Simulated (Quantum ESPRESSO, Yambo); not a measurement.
# ZrS2 (P-3m1): G0W0 with Yambo, start to end, part 3 of 3

Wanted: ground state, empty states, screening and self-energy for ZrS2 (P-3m1).

Quantum ESPRESSO 7.5 and Yambo 5.3.0; PBE and many-body steps on it, plane waves. Known limits of the many-body steps: not at the basis limit; no spin-orbit coupling.

So far. Step 3 (Bands along the symmetry lines): The gap is 1.023 eV, −0.046 eV from the run before at this level. Step 4 (Empty states on the mesh, 6×6×4 mesh, 117 bands): On this mesh the gap is 1.069 eV.

## 6. Screening and self-energy, 6×6×4 mesh, 117 bands, screening to 122.5 eV

G0W0 replaces the xc potential by the self-energy, built once from these orbitals. Only a window of levels is corrected, while the sums run over the empty bands that the input names.

This step: G0W0 on PBE, plane waves, norm-conserving pseudopotentials.

gw1.in

```
HF_and_locXC
gw0
dyson
ppa
em1d
rim_cut
RandQpts= 1000000
RandGvec= 1 RL
EXXRLvcs= 58 Ry
VXCRLvcs= 232 Ry
Chimod= "HARTREE"
% BndsRnXp
 1 | 117 |
%
NGsBlkXp= 9 Ry
% LongDrXp
 1 | 1 | 1 |
%
% GbndRnge
 1 | 117 |
%
DysSolver= "n"
ExtendOut
PPAPntXp= 27.21138 eV
% QPkrange
 1 | 1 | 11 | 14 |
 12 | 12 | 11 | 14 |
%
```

Run with:

```sh
$ OMP_NUM_THREADS=1 mpirun -n 4 yambo -F gw1.in -J gw1 -C gw1 > gw1.log
```

Output:

```text
 Yambo, version 5.3.0

 [02] CORE Variables Setup
 =========================

  [... cell, symmetries and grids as in the set-up ...]

  [02.05] Energies & Occupations
  ==============================

  [X] === General ===
  [X] Electronic Temperature                        :  0.000000  0.000000 [eV K]
  [X] Bosonic    Temperature                        :  0.000000  0.000000 [eV K]
  [X] Finite Temperature mode                       : no
  [X] El. density                                   :  0.33666E+24 [cm-3]
  [X] Fermi Level                                   :  6.440968 [eV]

  [X] === Gaps and Widths ===
  [X] Conduction Band Min                           :  1.069428 [eV]
  [X] Valence Band Max                              :  0.000000 [eV]
  [X] Filled Bands                                  :  12
  [X] Empty Bands                                   :   13  117
  [X] Direct Gap                                    :  1.627830 [eV]
  [X] Direct Gap localized at k                     :  1
  [X] Indirect Gap                                  :  1.069428 [eV]
  [X] Indirect Gap between kpts                     :   1  12
  [X] Last valence band width                       :  1.702108 [eV]
  [X] 1st conduction band width                     :  1.263477 [eV]

 [03] Transferred momenta grid and indexing
 ==========================================

 IBZ Q-points                                      :  24
 BZ  Q-points                                      :  144

 K/Q-points units:
 rlu = crystal or reduced units; cc = cartesian coordinates; iku = interal k-units

 Q [ 1]         [rlu]:  0.000000  0.000000  0.000000
 Q [ 2]         [rlu]:  0.000000  0.000000  0.250000
 Q [ 3]         [rlu]:  0.000000  0.000000 -0.500000
 Q [ 4]         [rlu]: -0.94945E-18  0.16667       0.0000
 Q [ 5]         [rlu]: -0.94945E-18  0.16667      0.25000
 Q [ 6]         [rlu]: -0.94945E-18  0.16667     -0.50000
 Q [ 7]         [rlu]: -0.18989E-17  0.33333       0.0000
 Q [ 8]         [rlu]: -0.18989E-17  0.33333      0.25000
 Q [ 9]         [rlu]: -0.18989E-17  0.33333     -0.50000
 Q [10]         [rlu]:  0.28483E-17 -0.50000       0.0000
     [... 12 further rows ...]
 Q [23]         [rlu]: -0.18989E-17  0.33333     -0.25000
 Q [24]         [rlu]: -0.166667  0.500000 -0.250000

 [04] Coloumb potential Random Integration (RIM)
 ===============================================

  [04.01] RIM initialization
  ==========================

  * Diagonal components only detected *

  8 x (sBL volume)        :  0.028645 [a.u.]
  sBZ random points       :  1000000
  Points outside the sBZ  :   7980387
  RL volume               :  0.515608 [a.u.]
  Integrated volume       :  0.516875 [a.u.]

  [04.02] RIM integrals
  =====================

  Gamma point sphere radius             :  0.055501 [a.u.]
  Points outside the sphere             :   800066
  [Int_sBZ(q=0) 1/q^2]*(Vol_sBZ)^(-1/3) =:  7.696735
                                 should be <:  7.795600

  Summary of Coulomb integrals for non-metallic bands |Q|[au] RIM/Bare

  Q [1] 0.100000E-4 0.987318 * Q [2] 0.137596 0.989928
  Q [4] 0.173344 1.086767 * Q [5] 0.221317 1.046913
  Q [22] 0.221317 1.047704 * Q [3] 0.275193 1.007135
  Q [13] 0.300241 1.031243 * Q [6] 0.325237 1.014072
  Q [14] 0.330269 1.023796 * Q [7] 0.346689 1.023817
  Q [23] 0.372996 1.019603 * Q [8] 0.372996 1.019297
  Q [15] 0.407279 1.013266 * Q [9] 0.442633 1.012208
  Q [16] 0.458626 1.014626 * Q [24] 0.478822 1.013115
  Q [17] 0.478822 1.012910 * Q [10] 0.520033 1.012294
  Q [18] 0.534854 1.009849 * Q [11] 0.537929 1.011170
  Q [12] 0.588359 1.009100 * Q [19] 0.600483 1.009522
  Q [20] 0.616046 1.008866 * Q [21] 0.660538 1.007649

 [05] Dipoles
 ============

  [05.01] Setup: observables and procedures
  =========================================

  [WARNING] [x,Vnl] slows the Dipoles computation. To neglect it rename the ns.kb_pp file

 [06] Dynamic Dielectric Matrix (PPA)
 ====================================

 [WR./gw1//ndb.pp]---------------------------------------------------------------
  Brillouin Zone Q/K grids (IBZ/BZ)                :   24  144   24  144
  RL vectors                                       :   4559 [WF]
  Coulomb cutoff potential                         : none
  Electronic Temperature                           :  0.000000 [K]
  Bosonic    Temperature                           :  0.000000 [K]
  PPA    diel. fun.  energies                      : Perdew, Burke & Ernzerhof(X)+Perdew, Burke & Ernzerhof(C)
  wavefunctions                                    : Perdew, Burke & Ernzerhof(X)+Perdew, Burke & Ernzerhof(C)
  Global Gauge                                     : length
  X matrix size                                    :  245
  X band range                                     :    1  117
  X e/h energy range                               : -1.000000 -1.000000 [eV]
  X Time ordering                                  : R
  X Hxc Kernel                                     : HARTREE
  X Drude frequency                                :  0.000000  0.000000
  X poles                                          :  100.0000 [o/o]
  RL vectors in the sum                            :   4559
  [r,Vnl] included                                 : yes
  Field direction                                  :  0.577350E-5  0.577350E-5  0.577350E-5
  BZ energy Double Grid                            : no
  BZ energy DbGd points                            : 0
  BZ Q point size factor                           : -1.000000
  X Optical Averaged directions                    : none

 [07] Local Exchange-Correlation + Non-Local Fock
 ================================================

 [VXC] Plane waves :  28651
 [EXS] Plane waves :   3657

 QP @ state[ 1 ] K range:  1  1
 QP @ state[ 1 ] b range:  11  14
 QP @ state[ 2 ] K range:  12  12
 QP @ state[ 2 ] b range:  11  14

 [xc] Functional : Perdew, Burke & Ernzerhof(X)+Perdew, Burke & Ernzerhof(C)
 [xc] LIBXC used to calculate xc functional
  PP Number of Atomic Species                      :  2
  NLCC RL compoments                               :  28651
  PP Number of Atomic Species                      :  2
  NLCC RL compoments                               :  28651

 [xc] E_xc :  -10.44509 [Ha]
      E_xc :  -20.89019 [Ry]

  Local XC kind (lXC) : Perdew, Burke & Ernzerhof(X)+Perdew, Burke & Ernzerhof(C)
  Non-Local XC kind (nlXC) : Hartree-Fock

  Corrections @ K [1] :  [eV]
 <11|nlXC|11> = -15.89455 -0.64203E-17 <11|lXC|11> = -13.58303 -0.18882E-15
 <12|nlXC|12> = -15.71203  0.20005E-17 <12|lXC|12> = -13.26534  0.18882E-15
 <13|nlXC|13> = -8.614294 -0.26750E-18 <13|lXC|13> = -14.00738 -0.94408E-16
 <14|nlXC|14> = -8.614418  0.51132E-18 <14|lXC|14> = -14.00738  0.94408E-16

  Corrections @ K [12] :  [eV]
 <11|nlXC|11> = -16.12297  0.41625E-19 <11|lXC|11> = -13.27497  0.28323E-15
 <12|nlXC|12> = -15.89191 -0.10801E-16 <12|lXC|12> = -13.09701  0.37763E-15
 <13|nlXC|13> = -8.304711 -0.11764E-17 <13|lXC|13> = -12.90075  0.000000
 <14|nlXC|14> = -8.705116 -0.46309E-18 <14|lXC|14> = -15.29715  0.000000

 [08] Dyson equation: Newton solver
 ==================================

  [08.01] G0W0 (W PPA)
  ====================

  [  GW  ] Bands range     :    1  117
  [GW/PPA] G damping       :  0.100000 [eV]

  QP @ state[ 1 ] K range:  1  1
  QP @ state[ 1 ] b range:  11  14
  QP @ state[ 2 ] K range:  12  12
  QP @ state[ 2 ] b range:  11  14

   Sc/G bands                                       :    1  117
   Sc/G damping                                     :  0.100000 ev
   Sc bands terminator                              : no
   Sx RL components                                 :   3657

   QP @ state[ 1 ] K range                          :  1  1
   QP @ state[ 1 ] b range                          :  11  14
   QP @ state[ 2 ] K range                          :  12  12
   QP @ state[ 2 ] b range                          :  11  14
   GF energies kind                                 : Perdew, Burke & Ernzerhof(X)+Perdew, Burke & Ernzerhof(C)
   GF WF`s kind                                     : Perdew, Burke & Ernzerhof(X)+Perdew, Burke & Ernzerhof(C)
   Xs energies kind                                 : Perdew, Burke & Ernzerhof(X)+Perdew, Burke & Ernzerhof(C)
   Xs WF`s kind                                     : Perdew, Burke & Ernzerhof(X)+Perdew, Burke & Ernzerhof(C)

 [11] Game Over & Game summary
```

This step gave:

- G0W0 gap on the points computed: 2.126 eV
- starting gap on the mesh: 1.069 eV
- k of the valence top: 0, 0, 0
- k of the conduction bottom: 0, -0.5, -0.5
- least direct G0W0 gap on the computed points: 2.881 eV
- Z at the valence top: 0.7730
- Z at the conduction bottom: 0.7893

The gap on the mesh goes from 1.07 eV to 2.13 eV, a correction of +1.06 eV.

Limits: finite bands, cutoff and mesh; no spin-orbit coupling. v1 is the top filled band, c1 the lowest empty one. Levels before and after the correction, in eV, zero at the valence-band top of each column:

|  | conduction bottom | valence top |
| --- | --- | --- |
| Kohn-Sham | 1.07 | 0.00 |
| G0W0 | 2.13 | 0.00 |

|  | level | energy (eV) |
| --- | --- | --- |
| Kohn-Sham | Γ v2 | -0.042 |
| Kohn-Sham | Γ v1 | 0.000 |
| Kohn-Sham | Γ c1-c2 | 1.628 |
| Kohn-Sham | (0 -0.5 -0.5) v2 | -0.928 |
| Kohn-Sham | (0 -0.5 -0.5) v1 | -0.748 |
| Kohn-Sham | (0 -0.5 -0.5) c1 | 1.069 |
| Kohn-Sham | (0 -0.5 -0.5) c2 | 3.272 |
| G0W0 | Γ v2 | -0.025 |
| G0W0 | Γ v1 | 0.000 |
| G0W0 | Γ c1-c2 | 2.881 |
| G0W0 | (0 -0.5 -0.5) v2 | -0.993 |
| G0W0 | (0 -0.5 -0.5) v1 | -0.799 |
| G0W0 | (0 -0.5 -0.5) c1 | 2.126 |
| G0W0 | (0 -0.5 -0.5) c2 | 4.721 |

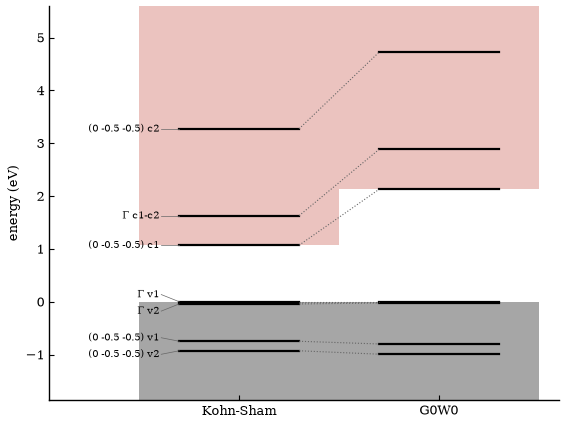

Levels before and after the correction. Shaded: valence and conduction bands.

## 7. Where the time went

Times are wall times on the hardware named with each run, good to a factor of about two.

| step | time | memory (GiB) |
| --- | --- | --- |
| ground state | 9.4 s | 0.26 |
| bands along the symmetry lines | 8.5 s | 0.22 |
| empty states on the mesh | 22 s | 0.34 |

## 8. Outcome

- PBE gap: 1.02 eV, indirect
- G0W0 gap on the mesh: 2.13 eV
- G0W0 gap over the zone (rigid shift): 2.08 eV
- GW settings: 6×6×4 mesh, 117 bands, screening to 122.5 eV, Godby-Needs plasmon pole
- known limits: not at the basis limit; no spin-orbit coupling

G0W0 moves the gap on the mesh from 1.07 eV to 2.13 eV (+1.06 eV), with Z of 0.77 and 0.79 at the edges. The mesh misses the band edges by 0.05 eV in all; a rigid shift gives 2.08 eV for the zone. Only 2 of the mesh's irreducible points were corrected, so a valley elsewhere could overtake. The dearest step here is «screening and self-energy». Against experiment, by G0W0@PBE: the gap of 2.08 eV lies +0.40 eV from the measured 1.68 eV (indirect, quoted 2022). The calculation has static nuclei and no excitons; a measured gap holds zero-point and thermal motion, which mostly lowers it. Bands and cutoff are finite, so the gap is not at the basis limit. The miss can reach some tenths of an eV and take either sign; the mesh is an error of its own. In the G0W0 run levels were corrected at 2 k points alone, so a gap called «on the mesh» is the least over those, and an edge elsewhere would be missed. The many-body steps are scalar-relativistic: spin-orbit coupling is not in them.

[Paths, hosts, dates, memory and timing lines, banners, echoed tables and standing remarks are left out of the program output.]

[Logs are printed without paths, hosts, clocks, repeated set-up lines and the standing remarks that a program may print on its own settings, such as how far it seeks lower states.]

[Runs of the session that timed out or met a known fault of the program may be left out.]

[Hosts, paths, dates, database ids (printed as entryN), source tags and the programs' standing remarks are cut or masked in the printed files.]
